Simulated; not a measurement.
# Run report: C₄H₆As₂O₄W, geometry relaxation

- system: C₄H₆As₂O₄W (trans-W(AsH3)2(CO)4)
- method: RKS r2SCAN-D4/def2-SVP

The geometry: GFN2-xTB start. Figures and captions count atoms from 1; the log counts them from 0 in places.

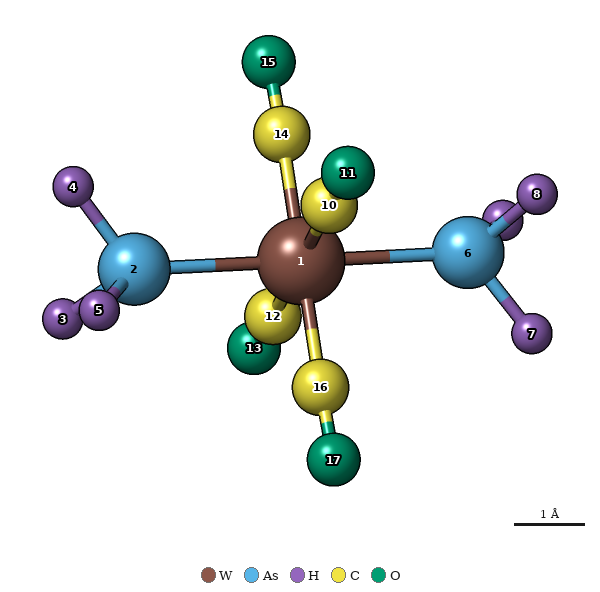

Figure 1. The starting structure (ball-and-stick view, seen at a tilt; atoms are numbered from 1 in the order of the input). Sticks mark near contacts. Bond lengths as drawn: As–H 1.49 Å, As–W 2.49 Å, C–O 1.14 Å and C–W 2.00 Å.

Input:
```yaml
crystal:
  periodic: [false, false, false]
  atoms:
    - {symbol: W, position_ang: [-0.002550, -0.001930, -0.000120]}
    - {symbol: As, position_ang: [-0.015230, 0.002090, 2.486830]}
    - {symbol: H, position_ang: [-1.233650, -0.201490, 3.320820]}
    - {symbol: H, position_ang: [0.421350, 1.156920, 3.322030]}
    - {symbol: H, position_ang: [0.769990, -0.954350, 3.318160]}
    - {symbol: As, position_ang: [0.014720, -0.004590, -2.487020]}
    - {symbol: H, position_ang: [-0.276840, -1.201210, -3.326500]}
    - {symbol: H, position_ang: [1.204560, 0.344750, -3.313970]}
    - {symbol: H, position_ang: [-0.873750, 0.853780, -3.321480]}
    - {symbol: C, position_ang: [1.993020, -0.005400, 0.009580]}
    - {symbol: O, position_ang: [3.135720, -0.001450, -0.024200]}
    - {symbol: C, position_ang: [-1.997700, 0.006220, -0.008620]}
    - {symbol: O, position_ang: [-3.140250, 0.013220, 0.027420]}
    - {symbol: C, position_ang: [0.007930, 1.993700, -0.002500]}
    - {symbol: O, position_ang: [0.017890, 3.136490, 0.026400]}
    - {symbol: C, position_ang: [-0.010680, -1.997000, 0.001680]}
    - {symbol: O, position_ang: [-0.014520, -3.139740, -0.028510]}
basis:
  gaussian: {orbitals: def2-SVP}
hamiltonian: {xc: r2scan, dispersion: d4}
scf: {lower_state_search: "off"}
output: {orbitals: {seedname: orbitals}}
relax: {f_tol: 0.03, max_steps: 70}
```

Launch command:
```bash
dft run in.yaml --threads 4 --pin off --events-out ev --progress --plain --max-ram 6963MiB
```

The program's output:
```
Functional definition: r2SCAN
  name "r2SCAN"
  cite "Furness, Kaplan, Ning, Perdew & Sun, J. Phys. Chem. Lett. 11, 8208 (2020) doi:10.1021/acs.jpclett.0c02405"
  cite "Furness, Kaplan, Ning, Perdew & Sun, J. Phys. Chem. Lett. 11, 9248 (2020) doi:10.1021/acs.jpclett.0c03077"
  parent r2scan
  parameter k0 = 0.174
  parameter k1 = 0.065
  parameter a1 = 4.9479
  exchange = r2scan_x(k0 = k0, k1 = k1, a1 = a1)
  correlation = r2scan_c
these checks for a lower state are left out or cut short: stability, starts, cluster_reference, orbital_swaps, neighbouring_geometries, increment
2585 factors; their error is unknown
mean field evaluation 1: about -135906.4663 eV, gradient 6.3e1 eV
mean field evaluation 2: about -135889.7853 eV, gradient 1.0e2 eV
mean field evaluation 4: about -135914.0492 eV, gradient 1.6e1 eV
mean field evaluation 8: about -135914.5915 eV, gradient 2.9e-1 eV
mean field evaluation 16: about -135914.4615 eV, gradient 1.2e-3 eV
mean field -135914.46148665 eV, -4994.7643335036 hartree, gradient 6.7e-6 eV, S^2 0.000000; 0 other end points of the search recorded, 0 dependent functions left out
the calculation of the forces begins
reference -135914.46150645 eV, -4994.7643342312 hartree; 71, 71 occupied and 167, 167 virtual orbitals, 2585 factors
relax step   1: F+E_penalty+E_count = -135914.66073798 eV  Δ(F+E_penalty+E_count) = +0.000e0 eV  max|allowed force component| = 1.642e0 eV/Å  Δτ_max = 0.0000 Å  (21 SCF iters, accepted)
these checks for a lower state are left out or cut short: stability, starts, cluster_reference, orbital_swaps, neighbouring_geometries, increment
2585 factors; their error is unknown
mean field evaluation 32: about -135914.7989 eV, gradient 2.6e-6 eV
mean field -135914.79888462 eV, -4994.7767326503 hartree, gradient 2.6e-6 eV, S^2 0.000000; 0 other end points of the search recorded, 0 dependent functions left out
the calculation of the forces begins
reference -135914.79890378 eV, -4994.7767333543 hartree; 71, 71 occupied and 167, 167 virtual orbitals, 2585 factors
relax step   2: F+E_penalty+E_count = -135914.99186143 eV  Δ(F+E_penalty+E_count) = -3.311e-1 eV  max|allowed force component| = 6.955e-1 eV/Å  Δτ_max = 0.1249 Å  (28 SCF iters, accepted)
these checks for a lower state are left out or cut short: stability, starts, cluster_reference, orbital_swaps, neighbouring_geometries, increment
2585 factors; their error is unknown
mean field -135914.86405518 eV, -4994.7791276242 hartree, gradient 1.3e-6 eV, S^2 0.000000; 0 other end points of the search recorded, 0 dependent functions left out
the calculation of the forces begins
reference -135914.86407445 eV, -4994.7791283322 hartree; 71, 71 occupied and 167, 167 virtual orbitals, 2585 factors
relax step   3: F+E_penalty+E_count = -135915.05901125 eV  Δ(F+E_penalty+E_count) = -6.715e-2 eV  max|allowed force component| = 9.638e-2 eV/Å  Δτ_max = 0.0619 Å  (23 SCF iters, accepted)
these checks for a lower state are left out or cut short: stability, starts, cluster_reference, orbital_swaps, neighbouring_geometries, increment
2585 factors; their error is unknown
mean field -135914.86496723 eV, -4994.7791611415 hartree, gradient 2.6e-6 eV, S^2 0.000000; 0 other end points of the search recorded, 0 dependent functions left out
the calculation of the forces begins
reference -135914.86498650 eV, -4994.7791618496 hartree; 71, 71 occupied and 167, 167 virtual orbitals, 2585 factors
relax step   4: F+E_penalty+E_count = -135915.05969698 eV  Δ(F+E_penalty+E_count) = -6.857e-4 eV  max|allowed force component| = 5.031e-2 eV/Å  Δτ_max = 0.0115 Å  (23 SCF iters, accepted)
these checks for a lower state are left out or cut short: stability, starts, cluster_reference, orbital_swaps, neighbouring_geometries, increment
2585 factors; their error is unknown
mean field -135914.86537502 eV, -4994.7791761275 hartree, gradient 2.3e-6 eV, S^2 0.000000; 0 other end points of the search recorded, 0 dependent functions left out
the calculation of the forces begins
reference -135914.86539429 eV, -4994.7791768357 hartree; 71, 71 occupied and 167, 167 virtual orbitals, 2585 factors
relax step   5: F+E_penalty+E_count = -135915.06011371 eV  Δ(F+E_penalty+E_count) = -4.167e-4 eV  max|allowed force component| = 3.437e-3 eV/Å  Δτ_max = 0.0127 Å  (23 SCF iters, accepted)
```

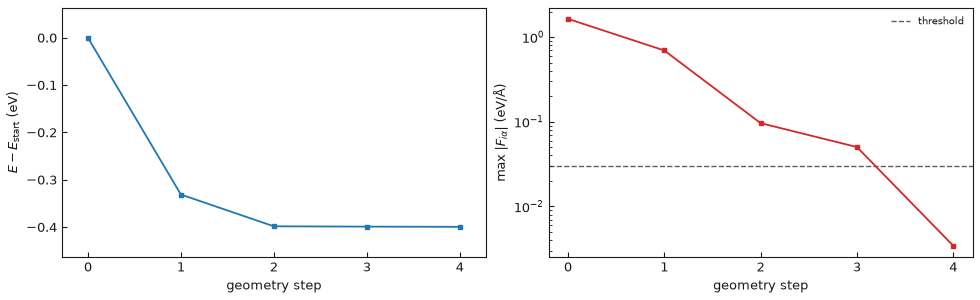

Figure 2. Progress of the relaxation, step by step (the first geometry is step 0 here and step 1 in the log).

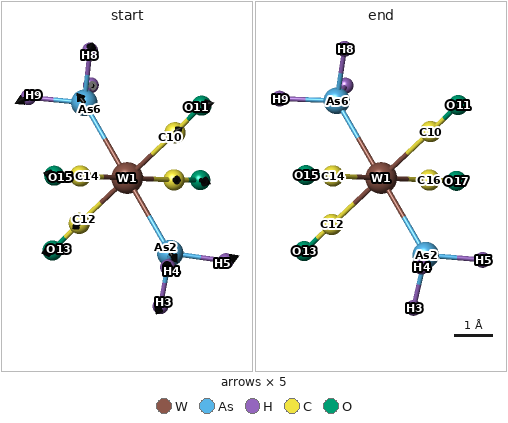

Figure 3. Before (left) and after (right) the relaxation, at one scale (ball-and-stick view, seen at an oblique angle). The black arrows give the displacements, magnified 5 times. H9 moves most after the best rigid fit: 0.083 Å. Largest moves by element: H 0.083 Å, O 0.080 Å, As 0.071 Å, C 0.058 Å, W 0.001 Å. Among the contacts that change: W1–As2 2.487 → 2.558 Å, W1–C10 1.996 → 2.052 Å, As2–H3 1.490 → 1.516 Å, C10–O11 1.143 → 1.157 Å. Among the angles that change: H3–As2–H4 91.8° → 96.6°, W1–As2–H4 124.1° → 120.5°, W1–As2–H3 124.3° → 120.8°. Over 4 geometry steps the energy falls by 0.399 eV. Largest force component: 1.6 eV/Å at the start, 0.0034 eV/Å at the end. (Atoms are counted from 1 in the order of the input.)

```
Total energy: -135915.06013298 eV, -4994.7863333505 hartree
Atom 0 at    -0.002337    -0.002420    -0.000001 Å, force     0.001433     0.001685     0.000191 eV/Å
Atom 1 at    -0.006901    -0.001710     2.557705 Å, force    -0.001958     0.001998     0.000338 eV/Å
Atom 2 at    -1.292971    -0.215821     3.331041 Å, force     0.002392     0.001009    -0.001227 eV/Å
Atom 3 at     0.457182     1.218982     3.327202 Å, force    -0.001564    -0.000839    -0.000631 eV/Å
Atom 4 at     0.824461    -1.012713     3.321412 Å, force     0.001318    -0.003437     0.002878 eV/Å
Atom 5 at     0.008628     0.002964    -2.557700 Å, force     0.002454    -0.001357    -0.000179 eV/Å
Atom 6 at    -0.300796    -1.260655    -3.335635 Å, force     0.001476     0.001342     0.000429 eV/Å
Atom 7 at     1.263525     0.374816    -3.322433 Å, force    -0.002275    -0.001866     0.001313 eV/Å
Atom 8 at    -0.933849     0.911115    -3.321568 Å, force    -0.003404     0.002032    -0.002808 eV/Å
Atom 9 at     2.050099    -0.009794     0.013884 Å, force     0.000163     0.000565    -0.001240 eV/Å
Atom 10 at     3.206942    -0.013014     0.009946 Å, force     0.000126    -0.000316     0.000879 eV/Å
Atom 11 at    -2.054820     0.006158    -0.013001 Å, force     0.000201    -0.000496    -0.000850 eV/Å
Atom 12 at    -3.211549     0.011706    -0.008259 Å, force    -0.000070    -0.000662     0.000013 eV/Å
Atom 13 at     0.005474     2.050131    -0.004459 Å, force     0.000735    -0.001076     0.000942 eV/Å
Atom 14 at     0.010439     3.206963     0.002463 Å, force    -0.000120    -0.000107    -0.000644 eV/Å
Atom 15 at    -0.009852    -2.054994     0.003592 Å, force    -0.000349     0.001390     0.000700 eV/Å
Atom 16 at    -0.013665    -3.211706    -0.004190 Å, force    -0.000557     0.000137    -0.000104 eV/Å
Dipole moment:     0.000003    -0.000497     0.000025 e Å
Checks for a lower state left out: stability, starts, cluster_reference, orbital_swaps, neighbouring_geometries, increment
```

Trajectory as extended XYZ (Å, eV, eV/Å), 5 frames, from step=1 to step=5:
```
17
Properties=species:S:1:pos:R:3:forces:R:3 step=1 energy=-135914.66074
W    -0.0026   -0.0019   -0.0001   -0.0034  -0.0082   0.0000
As   -0.0152    0.0021    2.4868    0.0133  -0.0081   0.6650
H    -1.2336   -0.2015    3.3208   -0.6628  -0.1071   0.0492
H     0.4214    1.1569    3.3220    0.2322   0.6268   0.0501
H     0.7700   -0.9544    3.3182    0.4185  -0.5115   0.0484
As    0.0147   -0.0046   -2.4870   -0.0077   0.0129  -0.6664
H    -0.2768   -1.2012   -3.3265   -0.1563  -0.6516  -0.0518
H     1.2046    0.3448   -3.3140    0.6445   0.1843  -0.0466
H    -0.8738    0.8538   -3.3215   -0.4780   0.4580  -0.0483
C     1.9930   -0.0054    0.0096   -0.1333   0.0048  -0.0267
O     3.1357   -0.0014   -0.0242    1.6420  -0.0034   0.0049
C    -1.9977    0.0062   -0.0086    0.1240   0.0105   0.0282
O    -3.1402    0.0132    0.0274   -1.6417   0.0040  -0.0038
C     0.0079    1.9937   -0.0025    0.0004  -0.1348   0.0205
O     0.0179    3.1365    0.0264    0.0088   1.6425   0.0008
C    -0.0107   -1.9970    0.0017    0.0082   0.1212  -0.0222
O    -0.0145   -3.1397   -0.0285   -0.0086  -1.6403  -0.0014
17
Properties=species:S:1:pos:R:3:forces:R:3 step=2 energy=-135914.99186
W    -0.0030   -0.0028   -0.0001    0.0147   0.0186  -0.0001
As   -0.0102   -0.0002    2.6116   -0.0124   0.0007  -0.6952
H    -1.3326   -0.2187    3.3332    0.2256   0.0362   0.0752
H     0.4602    1.2530    3.3359   -0.0770  -0.2119   0.0721
H     0.8385   -1.0355    3.3349   -0.1396   0.1716   0.0765
As    0.0117   -0.0002   -2.6118   -0.0018  -0.0119   0.6955
H    -0.3030   -1.2993   -3.3398    0.0526   0.2221  -0.0744
H     1.3016    0.3754   -3.3271   -0.2173  -0.0604  -0.0752
H    -0.9513    0.9281   -3.3374    0.1617  -0.1544  -0.0745
C     2.0631   -0.0064    0.0089   -0.3363  -0.0012  -0.0385
O     3.2198   -0.0045   -0.0130    0.0207  -0.0019   0.0238
C    -2.0690    0.0076   -0.0076    0.3340  -0.0071   0.0385
O    -3.2256    0.0143    0.0163   -0.0192   0.0010  -0.0240
C     0.0074    2.0633   -0.0012   -0.0025  -0.3398   0.0281
O     0.0160    3.2200    0.0191   -0.0013   0.0241  -0.0178
C    -0.0099   -2.0687   -0.0002   -0.0027   0.3370  -0.0272
O    -0.0137   -3.2254   -0.0218    0.0008  -0.0229   0.0173
17
Properties=species:S:1:pos:R:3:forces:R:3 step=3 energy=-135915.05901
W    -0.0008   -0.0003   -0.0001   -0.0188  -0.0199  -0.0001
As   -0.0123   -0.0019    2.5498    0.0103   0.0078   0.0962
H    -1.3008   -0.2152    3.3199    0.0019  -0.0001  -0.0084
H     0.4474    1.2197    3.3211   -0.0007  -0.0021  -0.0009
H     0.8159   -1.0113    3.3201   -0.0003  -0.0008  -0.0043
As    0.0098   -0.0023   -2.5499    0.0081   0.0113  -0.0964
H    -0.2973   -1.2680   -3.3261   -0.0004   0.0014   0.0087
H     1.2673    0.3651   -3.3130   -0.0030  -0.0006   0.0004
H    -0.9290    0.9034   -3.3224   -0.0010  -0.0006   0.0047
C     2.0514   -0.0057    0.0073    0.0236   0.0074  -0.0192
O     3.2082   -0.0051   -0.0107   -0.0143  -0.0045   0.0161
C    -2.0529    0.0083   -0.0060   -0.0267   0.0052   0.0189
O    -3.2096    0.0143    0.0140    0.0159  -0.0024  -0.0162
C     0.0083    2.0519    0.0000    0.0061   0.0222   0.0148
O     0.0160    3.2086    0.0172   -0.0033  -0.0130  -0.0122
C    -0.0087   -2.0524   -0.0013    0.0038  -0.0264  -0.0140
O    -0.0129   -3.2091   -0.0199   -0.0013   0.0153   0.0118
17
Properties=species:S:1:pos:R:3:forces:R:3 step=4 energy=-135915.05970
W    -0.0052   -0.0051    0.0000    0.0472   0.0503   0.0001
As   -0.0045    0.0010    2.5577   -0.0288  -0.0178   0.0099
H    -1.2940   -0.2127    3.3256    0.0050   0.0011   0.0062
H     0.4548    1.2224    3.3292    0.0024   0.0003  -0.0114
H     0.8234   -1.0091    3.3269    0.0016   0.0007  -0.0040
As    0.0116    0.0053   -2.5577   -0.0137  -0.0283  -0.0102
H    -0.2960   -1.2614   -3.3315    0.0006   0.0047  -0.0062
H     1.2687    0.3722   -3.3213   -0.0008   0.0023   0.0094
H    -0.9281    0.9106   -3.3290   -0.0002   0.0014   0.0061
C     2.0473   -0.0096    0.0106    0.0005  -0.0079  -0.0155
O     3.2041   -0.0097   -0.0012   -0.0009   0.0007   0.0101
C    -2.0577    0.0048   -0.0095    0.0000  -0.0098   0.0171
O    -3.2143    0.0109    0.0041    0.0006   0.0023  -0.0110
C     0.0049    2.0475   -0.0024   -0.0078  -0.0004   0.0117
O     0.0123    3.2043    0.0101    0.0012   0.0000  -0.0076
C    -0.0118   -2.0575    0.0012   -0.0095   0.0007  -0.0129
O    -0.0156   -3.2142   -0.0128    0.0026  -0.0002   0.0080
17
Properties=species:S:1:pos:R:3:forces:R:3 step=5 energy=-135915.06011
W    -0.0023   -0.0024    0.0000    0.0014   0.0017   0.0002
As   -0.0069   -0.0017    2.5577   -0.0020   0.0020   0.0003
H    -1.2930   -0.2158    3.3310    0.0024   0.0010  -0.0012
H     0.4572    1.2190    3.3272   -0.0016  -0.0008  -0.0006
H     0.8245   -1.0127    3.3214    0.0013  -0.0034   0.0029
As    0.0086    0.0030   -2.5577    0.0025  -0.0014  -0.0002
H    -0.3008   -1.2607   -3.3356    0.0015   0.0013   0.0004
H     1.2635    0.3748   -3.3224   -0.0023  -0.0019   0.0013
H    -0.9338    0.9111   -3.3216   -0.0034   0.0020  -0.0028
C     2.0501   -0.0098    0.0139    0.0002   0.0006  -0.0012
O     3.2069   -0.0130    0.0099    0.0001  -0.0003   0.0009
C    -2.0548    0.0062   -0.0130    0.0002  -0.0005  -0.0008
O    -3.2115    0.0117   -0.0083   -0.0001  -0.0007   0.0000
C     0.0055    2.0501   -0.0045    0.0007  -0.0011   0.0009
O     0.0104    3.2070    0.0025   -0.0001  -0.0001  -0.0006
C    -0.0099   -2.0550    0.0036   -0.0003   0.0014   0.0007
O    -0.0137   -3.2117   -0.0042   -0.0006   0.0001  -0.0001
```

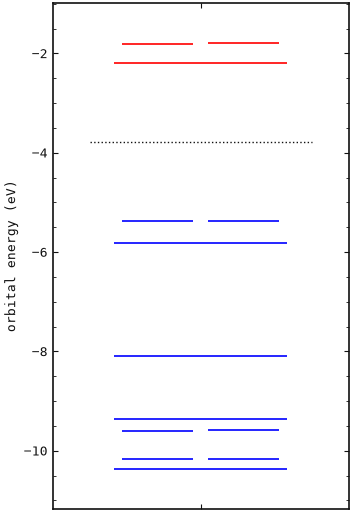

Figure 4. Orbital energies near the frontier; the dotted line parts filled from empty levels, and levels within 0.02 eV of each other stand side by side. Highest filled −5.38 eV, lowest empty −2.20 eV, 3.18 eV apart.

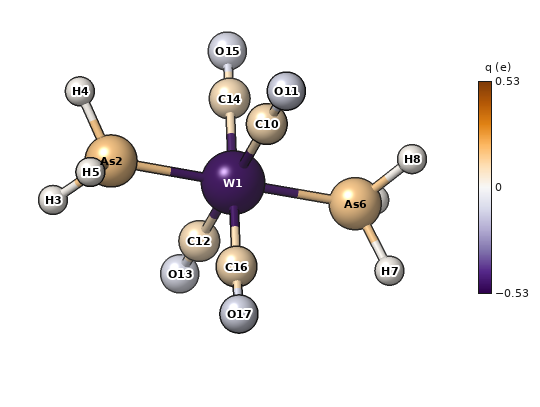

Figure 5. Mulliken charges, as the colour of each atom (ball-and-stick view, seen at a tilt; atoms are numbered from 1 in the order of the input; Mulliken charges depend strongly on the basis). By element: W −0.50, As +0.17, H +0.02, C +0.11 and O −0.10 e.

Summary:

- outcome: converged
- total energy: −135915.0601 eV
- mean-field energy: −135914.8654 eV
- dispersion energy: −0.1947 eV
- HOMO: −5.38 eV
- LUMO: −2.20 eV
- largest force (length of the vector) at the end: 0.005 eV/Å
- dipole moment: 0.00 D
- hardware: 4 threads of Intel Xeon, 15 GiB of memory available, shared host
- wall time: 26 s (CPU time 91 s)
- peak memory: 0.52 GiB
